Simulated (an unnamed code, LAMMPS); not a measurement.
# Settings and their price: Mg2+ triflate in trimethyl phosphate and diglyme at 440 K (131 atoms)

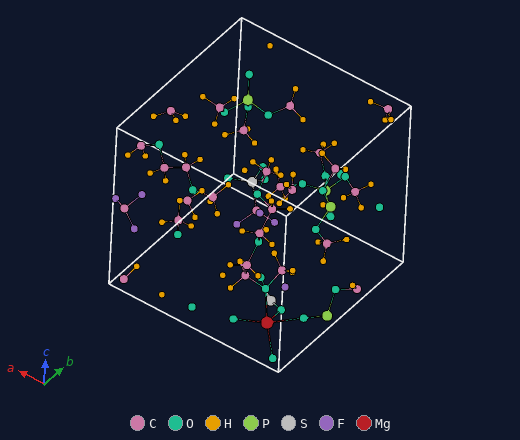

The cell (carbon pink, oxygen teal, hydrogen orange, phosphorus green, sulfur light grey, fluorine purple, magnesium red). Bonds to atoms that aren't drawn are left out. Some periodic images of atoms are drawn too.

Density of this cell: 1.12 g/cm³. The cell holds 131 atoms: 26 C, 28 O, 64 H, 4 P, 2 S, 6 F and 1 Mg. Cell: a = 11.943 Å, b = 11.943 Å, c = 11.943 Å, α = 90.0°, β = 90.0°, γ = 90.0°. 4 trimethyl phosphate, 2 diglyme, 1 Mg2+, 2 triflate placed at random, at 1.12 g/cm³; overlaps pushed apart, then 10 ps at 550 K with divalent ions of Li, Roberts, Chakravorty and Merz (J. Chem. Theory Comput. 9, 2733 (2013)); MMFF94 bonds, angles, torsions, charges and radii (Halgren, J. Comput. Chem. 17, 490 (1996)) in harmonic and 12-6 forms; charges of ions scaled by 0.8. Snapshot after 30 ps at 440 K and fixed volume.

Geometry: as built.

Reference run: Kohn-Sham DFT, PBE+D3(BJ), PAW (set soft_2), plane waves (unnamed code), cutoff 420 eV, Γ point, fermi-dirac smearing of 0.05 eV.

```
r.m.s. force component                           : 1.056 eV/Å
pressure                                         : 1.198 GPa
gap (highest filled to lowest empty level) : 4.321 eV
SCF cycles                                       : 11
time                                             : 24 s on 4 threads of Arm Neoverse V2, shared host
```

**Question.** The same geometry is run again with each of these changes. How far do the results move, and how long does each run take?
- rPW86 exchange with PBE correlation+rVV10
- support functions low
- cutoff 500 eV
- functional RPBE+D3(BJ)
- scf.convergence.dr2_threshold = 1e-11

Differences are against the plane-wave reference (Kohn-Sham DFT, PBE+D3(BJ), PAW (set soft_2), plane waves), whose r.m.s. force component is 1.06 eV/Å. Energies are set beside the reference only for runs with its functional, potentials and electron count. The program adds a Pulay correction for the finite basis to its stress, so pressure follows the cutoff otherwise than in a code without one. Times are for 4 threads of Arm Neoverse V2, shared host. The reference's time includes ELF and grids, which some other runs skip.

| run | Δ force, r.m.s. (meV/Å) | share of r.m.s. force (%) | Δ energy (meV/atom) | Δ pressure (GPa) | Δ gap (eV) | cycles | time | host memory (GiB) |
| --- | --- | --- | --- | --- | --- | --- | --- | --- |
| reference | - | - | - | - | - | 11 | 24 s | 2.0 |
| rPW86 exchange with PBE correlation+rVV10 | 133 | 12.6 | - | 0.662 | -0.181 | 11 | 37 s | 2.6 |
| support functions low | 5.41 | 0.512 | -4.47 | -0.0216 | -3.0e-4 | 16 | 3.1 min | 3.6 |
| cutoff 500 eV | 4.04 | 0.382 | -2.94 | -0.0134 | 0.0011 | 11 | 29 s | 2.6 |
| functional RPBE+D3(BJ) | 84.9 | 8.04 | - | 0.272 | -0.064 | 11 | 25 s | 2.0 |
| scf.convergence.dr2_threshold = 1e-11 | 0.011 | 0.001 | 0 | 0 | 0 | 16 | 28 s | 2.0 |

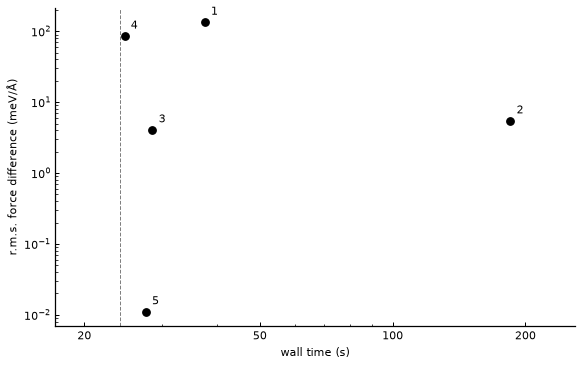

Force difference from the reference against wall time; the dashed line marks the reference's time. Points: 1 rPW86 exchange with PBE correlation+rVV10; 2 support functions low; 3 cutoff 500 eV; 4 functional RPBE+D3(BJ); 5 scf.convergence.dr2_threshold = 1e-11.

Among the changes of functional, dispersion, potentials or spin set against this reference, rPW86 exchange with PBE correlation+rVV10 moves the forces most, by 133 meV/Å r.m.s. (13 %). Among numerical settings the force difference runs from 0.011 meV/Å (scf.convergence.dr2_threshold = 1e-11) to 5.4 meV/Å (support functions low). At 131 atoms the run with support functions low takes roughly 7.7 times the time of plane waves (whose run also made extra analyses, so the like-for-like ratio is larger), in 16 SCF cycles against 11. Differences between support functions and plane waves include what basis error the plane-wave run still has. 

[Logs are printed without paths, hosts, clocks, repeated set-up lines and the standing remarks that a program may print on its own settings, such as how far it seeks lower states.]

[Hosts, paths, dates, database ids (printed as entryN), source tags and the programs' standing remarks are cut or masked in the printed files.]

[The MMFF94 radii named for the starting cell were scaled by 0.96; in molecules described by MMFF94, hydrogen bound to N, O or S took a small fixed 12-6 site in their place.]
